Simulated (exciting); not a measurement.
# GaP (F-43m) in exciting: equation of state, part 2 of 2

exciting sodium. Earlier steps stand in the parts before.

## (4) Equation of state, PBE, 19.84 Å³/atom (volume scaled by 0.98)

Input file input.xml:

```xml
<input>
  <title>GaP</title>
  <structure speciespath="./" tshift="false">
    <crystal scale="1">
      <basevect>0.000000000000 5.115411481497 5.115411481497</basevect>
      <basevect>5.115411481497 0.000000000000 5.115411481497</basevect>
      <basevect>5.115411481497 5.115411481497 0.000000000000</basevect>
    </crystal>
    <species speciesfile="Ga.xml" rmt="2">
      <atom coord="0.000000000000 0.000000000000 0.000000000000"/>
    </species>
    <species speciesfile="P.xml" rmt="2">
      <atom coord="0.750000000000 0.750000000000 0.750000000000"/>
    </species>
  </structure>
  <groundstate do="fromscratch" ngridk="8 8 8" rgkmax="9" gmaxvr="14" lmaxapw="10" lmaxmat="10" lmaxvr="8" xctype="GGA_PBE" stype="Fermi Dirac" swidth="0.00183747" nempty="10" ValenceRelativity="iora*" epsengy="1e-05" epspot="1e-05" maxscl="60" outputlevel="normal"/>
</input>
```

Potentials or basis: all-electron LAPW+lo, shipped species files, valence relativity iora*.

Launch:

```console
OMP_NUM_THREADS=1 exciting_smp
```

INFO.OUT:

```text
================================================================================
EXCITING SODIUM started
[... 10 lines left out ...]

 Lattice vectors (cartesian) :
      0.0000000000      5.1154114815      5.1154114815
      5.1154114815      0.0000000000      5.1154114815
      5.1154114815      5.1154114815      0.0000000000

 Reciprocal lattice vectors (cartesian) :
     -0.6141427068      0.6141427068      0.6141427068
      0.6141427068     -0.6141427068      0.6141427068
      0.6141427068      0.6141427068     -0.6141427068

 Unit cell volume                           :     267.7143910444
 Brillouin zone volume                      :       0.9265479247

 Species :    1 (Ga)
     parameters loaded from                 :    Ga.xml
     name                                   :    gallium
     nuclear charge                         :     -31.00000000
     electronic charge                      :      31.00000000
     atomic mass                            :  127097.25380000
     muffin-tin radius                      :       2.00000000
     # of radial points in muffin-tin       :     350

     atomic positions (lattice) :
       1 :   0.00000000  0.00000000  0.00000000

[... 35 lines left out ...]
     inner part of muffin-tin               :       2

 Total nuclear charge                       :     -46.00000000
 Total electronic charge                    :      46.00000000
 Total core charge                          :      28.00000000
 Total valence charge                       :      18.00000000

 Number of empty states                     :      10
 Total number of valence states             :      20

 Maximum Hamiltonian size                   :     446
 Maximum number of plane-waves              :     428
 Total number of local-orbitals             :      18

 Exchange-correlation type                  :      20
[... 23 lines left out ...]
+ SCF iteration number :    1                                                  +
++++++++++++++++++++++++++++++++++++++++++++++++++++++++++++++++++++++++++++++++
 Total energy                               :     -2285.33396299
 _______________________________________________________________
 Fermi energy                               :         0.21099275
 Kinetic energy                             :      2326.91803151
 Coulomb energy                             :     -4513.31660213
 Exchange energy                            :       -96.83790520
 Correlation energy                         :        -2.09748717
[... 366 lines left out ...]
 RMS change in effective potential (target) :  0.263492E-08  ( 0.100000E-04)
 Absolute change in total energy   (target) :  0.119234E-05  ( 0.100000E-04)
 Charge distance                   (target) :  0.141768E-08  ( 0.100000E-04)

++++++++++++++++++++++++++++++++++++++++++++++++++++++++++++++++++++++++++++++++
| Convergency criteria checked for the last 2 iterations                       +
| Convergence targets achieved. Performing final SCF iteration                 +
++++++++++++++++++++++++++++++++++++++++++++++++++++++++++++++++++++++++++++++++
 Total energy                               :     -2286.25336192
 _______________________________________________________________
 Fermi energy                               :         0.22244956
 Kinetic energy                             :      2326.02391396
 Coulomb energy                             :     -4513.33992660
 Exchange energy                            :       -96.83686520
 Correlation energy                         :        -2.10048407
[... 14 lines left out ...]
 Estimated fundamental gap                  :         0.05927026
        valence-band maximum at    1      0.0000  0.0000  0.0000
     conduction-band minimum at   22      0.3750  0.3750  0.0000

++++++++++++++++++++++++++++++++++++++++++++++++++++++++++++++++++++++++++++++++
[... 9 lines left out ...]
| EXCITING SODIUM stopped                                                      =
================================================================================
```

Run time: 2.2 min. Hardware: 1 thread of Arm Neoverse V1, shared host; peak memory 0.14 GiB.

What came out:

```
Free energy                                       : -62212.1233 eV
Band gap on the k mesh                            : 1.61 eV, indirect (least direct gap 1.99 eV)
All electrons inside the program's atomic spheres : Ga 28.85; P 12.81 (radii Ga 2.0, P 2.0 bohr)
```

## (5) Equation of state, PBE, 20.24 Å³/atom

input.xml, as its differences from that of step 4:

```diff
@@ -4,5 +4,5 @@
     <crystal scale="1">
-      <basevect>0.000000000000 5.115411481497 5.115411481497</basevect>
-      <basevect>5.115411481497 0.000000000000 5.115411481497</basevect>
-      <basevect>5.115411481497 5.115411481497 0.000000000000</basevect>
+      <basevect>0.000000000000 5.149976121136 5.149976121136</basevect>
+      <basevect>5.149976121136 0.000000000000 5.149976121136</basevect>
+      <basevect>5.149976121136 5.149976121136 0.000000000000</basevect>
     </crystal>
```

Launch:

```console
OMP_NUM_THREADS=1 exciting_smp
```

It took 2.3 min on 1 thread of Arm Neoverse V1, shared host; peak memory 0.14 GiB.

The run converged. Its results:

```
Free energy                                       : -62212.1400 eV
Band gap on the k mesh                            : 1.65 eV, indirect (least direct gap 1.82 eV)
All electrons inside the program's atomic spheres : Ga 28.83; P 12.80 (radii Ga 2.0, P 2.0 bohr)
```

## (6) Equation of state, PBE, 20.65 Å³/atom (volume scaled by 1.02)

input.xml, as its differences from that of step 5:

```diff
@@ -4,5 +4,5 @@
     <crystal scale="1">
-      <basevect>0.000000000000 5.149976121136 5.149976121136</basevect>
-      <basevect>5.149976121136 0.000000000000 5.149976121136</basevect>
-      <basevect>5.149976121136 5.149976121136 0.000000000000</basevect>
+      <basevect>0.000000000000 5.184082917174 5.184082917174</basevect>
+      <basevect>5.184082917174 0.000000000000 5.184082917174</basevect>
+      <basevect>5.184082917174 5.184082917174 0.000000000000</basevect>
     </crystal>
```

Potentials or basis: all-electron LAPW+lo, shipped species files, valence relativity iora*.

Launch:

```console
OMP_NUM_THREADS=1 exciting_smp
```

Run time: 2.3 min. Hardware: 1 thread of Arm Neoverse V1, shared host; peak memory 0.14 GiB.

It converged, with:

```
Free energy                                       : -62212.1480 eV
Band gap on the k mesh                            : 1.61 eV, indirect (least direct gap 1.66 eV)
All electrons inside the program's atomic spheres : Ga 28.82; P 12.78 (radii Ga 2.0, P 2.0 bohr)
```

## (7) Equation of state, PBE, 21.05 Å³/atom (volume scaled by 1.04)

input.xml, as its differences from that of step 6:

```diff
@@ -4,5 +4,5 @@
     <crystal scale="1">
-      <basevect>0.000000000000 5.184082917174 5.184082917174</basevect>
-      <basevect>5.184082917174 0.000000000000 5.184082917174</basevect>
-      <basevect>5.184082917174 5.184082917174 0.000000000000</basevect>
+      <basevect>0.000000000000 5.217746736653 5.217746736653</basevect>
+      <basevect>5.217746736653 0.000000000000 5.217746736653</basevect>
+      <basevect>5.217746736653 5.217746736653 0.000000000000</basevect>
     </crystal>
```

Launch:

```console
OMP_NUM_THREADS=1 exciting_smp
```

Run time: 2.4 min. Hardware: 1 thread of Arm Neoverse V1, shared host; peak memory 0.14 GiB.

Results (log left out):

* Free energy: -62212.1482 eV
* Band gap on the k mesh: 1.50 eV, direct
* All electrons inside the program's atomic spheres: Ga 28.81; P 12.77 (radii Ga 2.0, P 2.0 bohr)

## (8) Equation of state, PBE, 21.45 Å³/atom (volume scaled by 1.06)

input.xml, as its differences from that of step 7:

```diff
@@ -4,5 +4,5 @@
     <crystal scale="1">
-      <basevect>0.000000000000 5.217746736653 5.217746736653</basevect>
-      <basevect>5.217746736653 0.000000000000 5.217746736653</basevect>
-      <basevect>5.217746736653 5.217746736653 0.000000000000</basevect>
+      <basevect>0.000000000000 5.250981688267 5.250981688267</basevect>
+      <basevect>5.250981688267 0.000000000000 5.250981688267</basevect>
+      <basevect>5.250981688267 5.250981688267 0.000000000000</basevect>
     </crystal>
```

Launch:

```console
OMP_NUM_THREADS=1 exciting_smp
```

It took 2.6 min on 1 thread of Arm Neoverse V1, shared host; peak memory 0.14 GiB.

It converged, with:

* Free energy: -62212.1412 eV
* Band gap on the k mesh: 1.34 eV, direct
* All electrons inside the program's atomic spheres: Ga 28.80; P 12.76 (radii Ga 2.0, P 2.0 bohr)

## (9) Equation of state, PBE

Potentials or basis: all-electron LAPW+lo, shipped species files, valence relativity iora*.

No new run: the results of the series are fitted here.

Results:

```yaml
Equilibrium_volume: 20.85 Å³/atom
Bulk_modulus: 76 GPa
Pressure_derivative_of_the_bulk_modulus: 4.9
```

Energy against volume, from the lowest point:
```
volume (Å³/atom)  energy (meV/atom)
          19.026              44.89
          19.431              25.95
          19.836              12.45
          20.240               4.10
          20.645               0.07
          21.050               0.00
          21.455               3.48
```

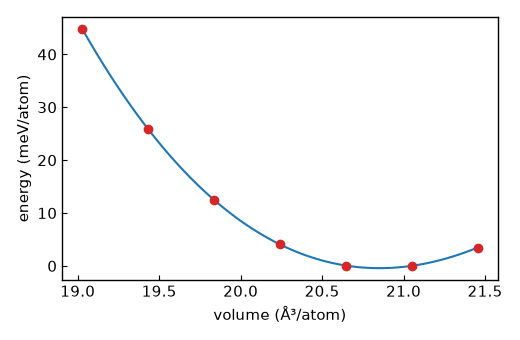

Energy against volume with the fitted curve.

## (10) How close it comes

Step 9. Measured bulk modulus of GaP: 87.5 GPa (“Phosphorous dimerization in GaP at high pressure”, 2017, arxiv:1709.06667). This calculation gives 76 GPa (-13.3 %). The fit is for a static lattice scaled at fixed shape and fixed fractional positions.
